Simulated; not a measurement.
**Molecular dynamics, with input and output: CH₉BGeSi (part 1 of 3)**

System: CH₉BGeSi, SMILES [BH2][GeH]([CH3])[SiH3].
Method: RKS revPBE-d4/6-31G*.

The geometry comes from this level: PBE0-D4/def2-TZVP. Figures and captions count atoms from 1; the log counts them from 0 in places.

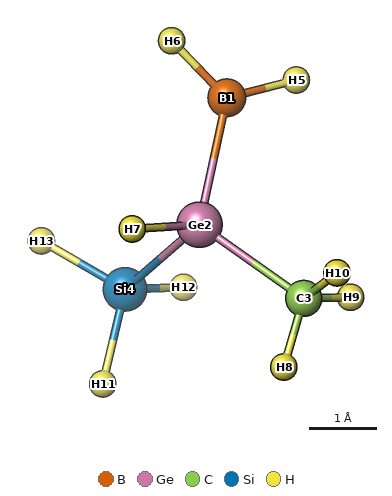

Fig. 1: The input geometry (ball-and-stick view, seen at a tilt; atoms are numbered from 1 in the order of the input). Sticks mark near contacts. Bond lengths as drawn: B–Ge 2.04 Å, B–H 1.19 to 1.20 Å, C–Ge 1.96 Å, C–H 1.09 Å, Ge–H 1.54 Å, Ge–Si 2.40 Å and H–Si 1.49 Å.

## Key numbers

| quantity | value |
| --- | --- |
| outcome | finished |
| mean temperature over the second half | 566 K |
| trajectory | 50 steps, 25 fs |
| ensemble | nvt_nose_hoover |
| temperature in the input | 1000 K |
| time step | 0.5 fs |
| potential energy (last step) | −66240.0609 eV |
| mean-field energy (last step) | −66239.3670 eV |
| dispersion energy (last step) | −0.6939 eV |
| SCF solution under orbital rotations (last step) | stable |
| largest force (length of the vector) (last step) | 3.152 eV/Å |
| dipole moment (last step) | 1.44 D |
| hardware | 4 threads of Intel Xeon @ 2.50GHz, 15 GiB of memory available, shared host |
| wall time | 61 s (CPU time 3.7 min) |
| peak memory | 0.18 GiB |

So short a trajectory is not equilibrated. The temperature stays far from the 1000 K of the thermostat over the second half: the run isn't equilibrated.

## Input file
```yaml
crystal:
  periodic: [false, false, false]
  atoms:
    - {symbol: B, position_ang: [-1.542222, 1.289264, 0.716631]}
    - {symbol: Ge, position_ang: [0.275727, 0.602649, 0.093844]}
    - {symbol: C, position_ang: [0.468022, 0.360868, -1.846685]}
    - {symbol: Si, position_ang: [0.476330, -1.544361, 1.144010]}
    - {symbol: H, position_ang: [-2.526614, 1.090750, 0.066988]}
    - {symbol: H, position_ang: [-1.663487, 1.821003, 1.779801]}
    - {symbol: H, position_ang: [1.455890, 1.442909, 0.629881]}
    - {symbol: H, position_ang: [1.416139, -0.123969, -2.080667]}
    - {symbol: H, position_ang: [-0.346835, -0.256428, -2.226863]}
    - {symbol: H, position_ang: [0.437050, 1.327608, -2.350750]}
    - {symbol: H, position_ang: [1.762446, -2.179103, 0.744904]}
    - {symbol: H, position_ang: [-0.634688, -2.438722, 0.717579]}
    - {symbol: H, position_ang: [0.442640, -1.427164, 2.626227]}
basis:
  gaussian: {orbitals: "6-31G*"}
hamiltonian: {xc: {name: revPBE}, dispersion: d4}
md: {timestep: 0.5 fs, n_steps: 50, ensemble: nvt_nose_hoover, temperature: 1000, initial_velocities: maxwell_boltzmann, seed: 82}
```

Command:
```bash
dft run in.yaml --threads 4 --pin off --events-out ev --progress --plain --max-ram 10444MiB
```

## Output
```
Functional definition: revPBE
  name "revPBE"
  cite "Zhang & Yang, Phys. Rev. Lett. 80, 890 (1998) doi:10.1103/PhysRevLett.80.890"
  cite "Perdew, Burke & Ernzerhof, Phys. Rev. Lett. 77, 3865 (1996) doi:10.1103/PhysRevLett.77.3865"
  parameter kappa = 1.245
  parameter beta = 0.06672455060314922
  exchange = pbe_x(kappa = kappa, mu = beta*pi^2/3)
  correlation = pbe_c(beta = beta)
1281 factors; their error is unknown
mean field evaluation 1: about -66234.3279 eV, gradient 5.1e1 eV
mean field evaluation 2: about -66226.8420 eV, gradient 7.0e1 eV
mean field evaluation 4: about -66240.3400 eV, gradient 3.2e0 eV
mean field evaluation 8: about -66240.3703 eV, gradient 6.0e-2 eV
mean field evaluation 16: about -66240.2932 eV, gradient 8.5e-5 eV
mean field -66240.29319741 eV, -2434.2858757215 hartree, gradient 1.6e-5 eV, S^2 0.000000; 0 other end points of the search recorded, 0 dependent functions left out
the calculation of the forces begins
reference -66240.29324898 eV, -2434.2858776167 hartree; 33, 33 occupied and 69, 69 virtual orbitals, 1281 factors
md step     0: t =     0.00 fs  T =  1000.0 K  F+E_penalty+E_count = -66241.01569675 eV  E_kin = 1.421860 eV  conserved = -66239.59383676 eV  (27 SCF iters)
these checks for a lower state are left out or cut short: starts, cluster_reference, orbital_swaps, neighbouring_geometries, increment
1281 factors; their error is unknown
mean field -66240.26489759 eV, -2434.2848357222 hartree, gradient 1.4e-5 eV, S^2 0.000000; 0 other end points of the search recorded, 0 dependent functions left out
the calculation of the forces begins
reference -66240.26494932 eV, -2434.2848376234 hartree; 33, 33 occupied and 69, 69 virtual orbitals, 1281 factors
md step     1: t =     0.50 fs  T =   980.4 K  F+E_penalty+E_count = -66240.98731407 eV  E_kin = 1.394013 eV  conserved = -66239.59330124 eV  (29 SCF iters, 3 dispersion substeps)
[... from here on the SCF iterations and repeated set-up lines of each step are left out, up to the last step ...]
md step     2: t =     1.00 fs  T =   929.4 K  F+E_penalty+E_count = -66240.91377185 eV  E_kin = 1.321454 eV  conserved = -66239.59231985 eV  (29 SCF iters, 3 dispersion substeps)
md step     3: t =     1.50 fs  T =   857.1 K  F+E_penalty+E_count = -66240.80975764 eV  E_kin = 1.218631 eV  conserved = -66239.59113504 eV  (29 SCF iters, 3 dispersion substeps)
md step     4: t =     2.00 fs  T =   776.0 K  F+E_penalty+E_count = -66240.69337420 eV  E_kin = 1.103400 eV  conserved = -66239.58999625 eV  (29 SCF iters, 3 dispersion substeps)
md step     5: t =     2.50 fs  T =   698.4 K  F+E_penalty+E_count = -66240.58218039 eV  E_kin = 0.993096 eV  conserved = -66239.58913118 eV  (29 SCF iters, 3 dispersion substeps)
md step     6: t =     3.00 fs  T =   633.7 K  F+E_penalty+E_count = -66240.48958498 eV  E_kin = 0.900981 eV  conserved = -66239.58868613 eV  (29 SCF iters, 3 dispersion substeps)
md step     7: t =     3.50 fs  T =   586.5 K  F+E_penalty+E_count = -66240.42250836 eV  E_kin = 0.833962 eV  conserved = -66239.58867761 eV  (29 SCF iters, 3 dispersion substeps)
md step     8: t =     4.00 fs  T =   557.2 K  F+E_penalty+E_count = -66240.38111621 eV  E_kin = 0.792319 eV  conserved = -66239.58899169 eV  (29 SCF iters, 3 dispersion substeps)
md step     9: t =     4.50 fs  T =   542.5 K  F+E_penalty+E_count = -66240.36057650 eV  E_kin = 0.771397 eV  conserved = -66239.58945127 eV  (30 SCF iters, 3 dispersion substeps)
md step    10: t =     5.00 fs  T =   537.5 K  F+E_penalty+E_count = -66240.35375489 eV  E_kin = 0.764215 eV  conserved = -66239.58990482 eV  (29 SCF iters, 3 dispersion substeps)
md step    11: t =     5.50 fs  T =   537.1 K  F+E_penalty+E_count = -66240.35348992 eV  E_kin = 0.763687 eV  conserved = -66239.59027857 eV  (30 SCF iters, 3 dispersion substeps)
md step    12: t =     6.00 fs  T =   537.1 K  F+E_penalty+E_count = -66240.35368996 eV  E_kin = 0.763719 eV  conserved = -66239.59057520 eV  (29 SCF iters, 3 dispersion substeps)
md step    13: t =     6.50 fs  T =   534.0 K  F+E_penalty+E_count = -66240.34934770 eV  E_kin = 0.759260 eV  conserved = -66239.59083852 eV  (30 SCF iters, 3 dispersion substeps)
md step    14: t =     7.00 fs  T =   524.6 K  F+E_penalty+E_count = -66240.33605434 eV  E_kin = 0.745863 eV  conserved = -66239.59110390 eV  (30 SCF iters, 3 dispersion substeps)
md step    15: t =     7.50 fs  T =   506.0 K  F+E_penalty+E_count = -66240.30967683 eV  E_kin = 0.719406 eV  conserved = -66239.59135818 eV  (28 SCF iters, 3 dispersion substeps)
md step    16: t =     8.00 fs  T =   475.8 K  F+E_penalty+E_count = -66240.26675630 eV  E_kin = 0.676522 eV  conserved = -66239.59150558 eV  (29 SCF iters, 3 dispersion substeps)
md step    17: t =     8.50 fs  T =   433.3 K  F+E_penalty+E_count = -66240.20603788 eV  E_kin = 0.616126 eV  conserved = -66239.59137087 eV  (30 SCF iters, 3 dispersion substeps)
md step    18: t =     9.00 fs  T =   381.1 K  F+E_penalty+E_count = -66240.13102059 eV  E_kin = 0.541890 eV  conserved = -66239.59077317 eV  (28 SCF iters, 3 dispersion substeps)
md step    19: t =     9.50 fs  T =   326.7 K  F+E_penalty+E_count = -66240.05234405 eV  E_kin = 0.464472 eV  conserved = -66239.58969088 eV  (30 SCF iters, 3 dispersion substeps)
md step    20: t =    10.00 fs  T =   282.2 K  F+E_penalty+E_count = -66239.98763061 eV  E_kin = 0.401188 eV  conserved = -66239.58842686 eV  (29 SCF iters, 3 dispersion substeps)
md step    21: t =    10.50 fs  T =   261.1 K  F+E_penalty+E_count = -66239.95662720 eV  E_kin = 0.371212 eV  conserved = -66239.58756162 eV  (29 SCF iters, 3 dispersion substeps)
md step    22: t =    11.00 fs  T =   272.4 K  F+E_penalty+E_count = -66239.97256020 eV  E_kin = 0.387286 eV  conserved = -66239.58759370 eV  (30 SCF iters, 3 dispersion substeps)
md step    23: t =    11.50 fs  T =   315.7 K  F+E_penalty+E_count = -66240.03492863 eV  E_kin = 0.448926 eV  conserved = -66239.58852806 eV  (30 SCF iters, 3 dispersion substeps)
md step    24: t =    12.00 fs  T =   381.4 K  F+E_penalty+E_count = -66240.12942618 eV  E_kin = 0.542343 eV  conserved = -66239.58987023 eV  (30 SCF iters, 3 dispersion substeps)
md step    25: t =    12.50 fs  T =   455.2 K  F+E_penalty+E_count = -66240.23508854 eV  E_kin = 0.647179 eV  conserved = -66239.59102975 eV  (30 SCF iters, 3 dispersion substeps)
md step    26: t =    13.00 fs  T =   523.9 K  F+E_penalty+E_count = -66240.33305748 eV  E_kin = 0.744890 eV  conserved = -66239.59169572 eV  (28 SCF iters, 3 dispersion substeps)
md step    27: t =    13.50 fs  T =   579.3 K  F+E_penalty+E_count = -66240.41156898 eV  E_kin = 0.823689 eV  conserved = -66239.59188710 eV  (29 SCF iters, 3 dispersion substeps)
md step    28: t =    14.00 fs  T =   618.1 K  F+E_penalty+E_count = -66240.46613730 eV  E_kin = 0.878891 eV  conserved = -66239.59179133 eV  (29 SCF iters, 3 dispersion substeps)
md step    29: t =    14.50 fs  T =   640.4 K  F+E_penalty+E_count = -66240.49708809 eV  E_kin = 0.910627 eV  conserved = -66239.59158927 eV  (30 SCF iters, 3 dispersion substeps)
md step    30: t =    15.00 fs  T =   648.0 K  F+E_penalty+E_count = -66240.50693233 eV  E_kin = 0.921299 eV  conserved = -66239.59137494 eV  (29 SCF iters, 3 dispersion substeps)
md step    31: t =    15.50 fs  T =   642.9 K  F+E_penalty+E_count = -66240.49886308 eV  E_kin = 0.914083 eV  conserved = -66239.59115408 eV  (29 SCF iters, 3 dispersion substeps)
md step    32: t =    16.00 fs  T =   627.8 K  F+E_penalty+E_count = -66240.47649014 eV  E_kin = 0.892624 eV  conserved = -66239.59087820 eV  (30 SCF iters, 3 dispersion substeps)
md step    33: t =    16.50 fs  T =   605.9 K  F+E_penalty+E_count = -66240.44433663 eV  E_kin = 0.861489 eV  conserved = -66239.59049599 eV  (29 SCF iters, 3 dispersion substeps)
md step    34: t =    17.00 fs  T =   581.4 K  F+E_penalty+E_count = -66240.40843666 eV  E_kin = 0.826716 eV  conserved = -66239.58999857 eV  (29 SCF iters, 3 dispersion substeps)
md step    35: t =    17.50 fs  T =   559.7 K  F+E_penalty+E_count = -66240.37641278 eV  E_kin = 0.795859 eV  conserved = -66239.58945441 eV  (30 SCF iters, 3 dispersion substeps)
md step    36: t =    18.00 fs  T =   546.5 K  F+E_penalty+E_count = -66240.35651507 eV  E_kin = 0.777030 eV  conserved = -66239.58900761 eV  (30 SCF iters, 3 dispersion substeps)
md step    37: t =    18.50 fs  T =   546.4 K  F+E_penalty+E_count = -66240.35553812 eV  E_kin = 0.776865 eV  conserved = -66239.58882796 eV  (29 SCF iters, 3 dispersion substeps)
md step    38: t =    19.00 fs  T =   561.3 K  F+E_penalty+E_count = -66240.37627970 eV  E_kin = 0.798064 eV  conserved = -66239.58902982 eV  (28 SCF iters, 3 dispersion substeps)
md step    39: t =    19.50 fs  T =   589.1 K  F+E_penalty+E_count = -66240.41573876 eV  E_kin = 0.837642 eV  conserved = -66239.58961322 eV  (29 SCF iters, 3 dispersion substeps)
md step    40: t =    20.00 fs  T =   623.7 K  F+E_penalty+E_count = -66240.46503823 eV  E_kin = 0.886854 eV  conserved = -66239.59046053 eV  (29 SCF iters, 3 dispersion substeps)
md step    41: t =    20.50 fs  T =   656.1 K  F+E_penalty+E_count = -66240.51121168 eV  E_kin = 0.932922 eV  conserved = -66239.59138519 eV  (29 SCF iters, 3 dispersion substeps)
md step    42: t =    21.00 fs  T =   676.5 K  F+E_penalty+E_count = -66240.54014414 eV  E_kin = 0.961924 eV  conserved = -66239.59218654 eV  (29 SCF iters, 3 dispersion substeps)
md step    43: t =    21.50 fs  T =   676.6 K  F+E_penalty+E_count = -66240.53979760 eV  E_kin = 0.961989 eV  conserved = -66239.59267444 eV  (29 SCF iters, 3 dispersion substeps)
md step    44: t =    22.00 fs  T =   651.5 K  F+E_penalty+E_count = -66240.50326905 eV  E_kin = 0.926361 eV  conserved = -66239.59267386 eV  (29 SCF iters, 3 dispersion substeps)
md step    45: t =    22.50 fs  T =   602.1 K  F+E_penalty+E_count = -66240.43146980 eV  E_kin = 0.856032 eV  conserved = -66239.59206994 eV  (29 SCF iters, 3 dispersion substeps)
md step    46: t =    23.00 fs  T =   535.3 K  F+E_penalty+E_count = -66240.33467011 eV  E_kin = 0.761185 eV  conserved = -66239.59091937 eV  (29 SCF iters, 3 dispersion substeps)
md step    47: t =    23.50 fs  T =   464.1 K  F+E_penalty+E_count = -66240.23128890 eV  E_kin = 0.659888 eV  conserved = -66239.58955731 eV  (29 SCF iters, 3 dispersion substeps)
md step    48: t =    24.00 fs  T =   402.9 K  F+E_penalty+E_count = -66240.14257211 eV  E_kin = 0.572845 eV  conserved = -66239.58852690 eV  (29 SCF iters, 3 dispersion substeps)
md step    49: t =    24.50 fs  T =   362.6 K  F+E_penalty+E_count = -66240.08440612 eV  E_kin = 0.515525 eV  conserved = -66239.58826628 eV  (31 SCF iters, 3 dispersion substeps)
these checks for a lower state are left out or cut short: starts, cluster_reference, orbital_swaps, neighbouring_geometries, increment
1281 factors; their error is unknown
mean field -66239.36696758 eV, -2434.2518374032 hartree, gradient 1.5e-5 eV, S^2 0.000000; 0 other end points of the search recorded, 0 dependent functions left out
the calculation of the forces begins
reference -66239.36701779 eV, -2434.2518392482 hartree; 33, 33 occupied and 69, 69 virtual orbitals, 1281 factors
1281 factors; their error is unknown
mean field evaluation 416: about -66239.4464 eV, gradient 5.7e-2 eV
mean field -66239.36696758 eV, -2434.2518374032 hartree, gradient 1.5e-5 eV, S^2 0.000000; 1 other end points of the search recorded, 0 dependent functions left out
the calculation of the forces begins
reference -66239.36701779 eV, -2434.2518392482 hartree; 33, 33 occupied and 69, 69 virtual orbitals, 1281 factors
md step    50: t =    25.00 fs  T =   346.1 K  F+E_penalty+E_count = -66240.06087995 eV  E_kin = 0.492051 eV  conserved = -66239.58877200 eV  (28 SCF iters, 3 dispersion substeps)
```

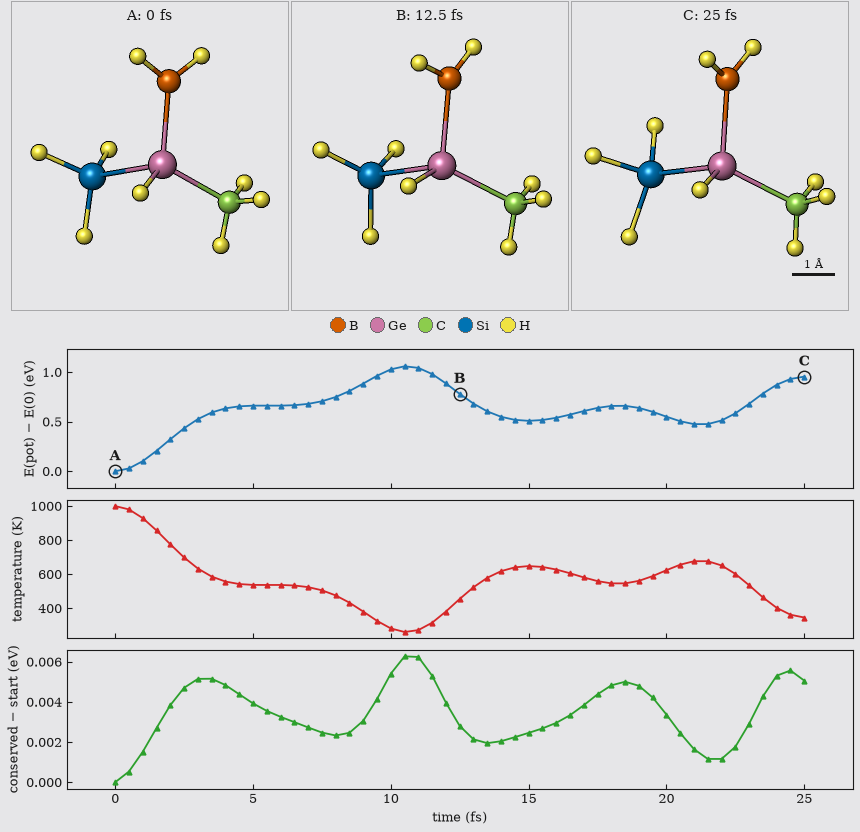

Fig. 2: Frames of the molecular dynamics (ball-and-stick, seen at a tilt) above the curves, on which the letters mark them. The trajectory kept here has 51 frames over 25 fs. The temperature starts at 1000 K, ranges from 261 to 1000 K and averages 566 K over the second half. The potential energy ends 0.955 eV above its first value. The conserved quantity stays within 0.0063 eV. After an unweighted best fit of the last frame on the first, the root-mean-square displacement is 0.29 Å, and H12 has moved furthest (0.60 Å).

```
Total energy: -66240.06093016 eV, -2434.2773400574 hartree
Atom 0 at    -1.594297     1.264351     0.762011 Å, force     0.720450    -1.577782    -2.357295 eV/Å
Atom 1 at     0.286604     0.539242     0.077708 Å, force    -0.032233     1.480543    -0.747712 eV/Å
Atom 2 at     0.515538     0.578191    -1.993111 Å, force    -1.396311    -0.125067     0.486210 eV/Å
Atom 3 at     0.458419    -1.506147     1.208629 Å, force     0.641946    -1.482733     1.756063 eV/Å
Atom 4 at    -2.669398     1.034469     0.320522 Å, force    -0.333578    -0.494033    -0.438026 eV/Å
Atom 5 at    -1.628331     2.005534     1.578892 Å, force     0.214340     1.944170     2.471415 eV/Å
Atom 6 at     1.397117     1.521548     0.683375 Å, force    -0.270683    -0.400939    -0.178818 eV/Å
Atom 7 at     1.419610     0.103130    -2.379352 Å, force     0.317730    -0.036073     0.147942 eV/Å
Atom 8 at    -0.372339     0.042752    -2.405563 Å, force     0.357691    -0.051407     0.148366 eV/Å
Atom 9 at     0.401850     1.611571    -2.383097 Å, force     0.343389    -0.110251     0.380930 eV/Å
Atom 10 at     1.884609    -2.295551     1.072252 Å, force    -1.630082     0.334299    -0.453108 eV/Å
Atom 11 at    -0.971046    -2.177120     1.289868 Å, force     1.115106    -0.081909    -0.668716 eV/Å
Atom 12 at     0.588055    -1.407858     2.750504 Å, force    -0.047766     0.601182    -0.547252 eV/Å
Dipole moment:    -0.078544     0.078226    -0.277961 e Å
```

## Trajectory as extended XYZ (Å, eV, eV/Å), 35 of the 51 frames kept, from step=0 to step=50
```
13
Properties=species:S:1:pos:R:3:forces:R:3 step=0 time_fs=0.0 energy=-66241.01570 temperature=1000.0
B    -1.5422    1.2893    0.7166    0.1231  -0.0428  -0.0348
Ge    0.2757    0.6026    0.0938   -0.1840   0.0921   0.0859
C     0.4680    0.3609   -1.8467    0.0269  -0.0333   0.0183
Si    0.4763   -1.5444    1.1440   -0.0175   0.1409  -0.0555
H    -2.5266    1.0908    0.0670   -0.2115  -0.0466  -0.1351
H    -1.6635    1.8210    1.7798   -0.0338   0.1202   0.2336
H     1.4559    1.4429    0.6299    0.2260   0.1213   0.1104
H     1.4161   -0.1240   -2.0807    0.3295  -0.1710  -0.0827
H    -0.3468   -0.2564   -2.2269   -0.2837  -0.2126  -0.1216
H     0.4370    1.3276   -2.3508   -0.0147   0.3439  -0.1610
H     1.7624   -2.1791    0.7449    0.2266  -0.1341  -0.0603
H    -0.6347   -2.4387    0.7176   -0.1843  -0.1726  -0.0639
H     0.4426   -1.4272    2.6262   -0.0025  -0.0053   0.2666
```
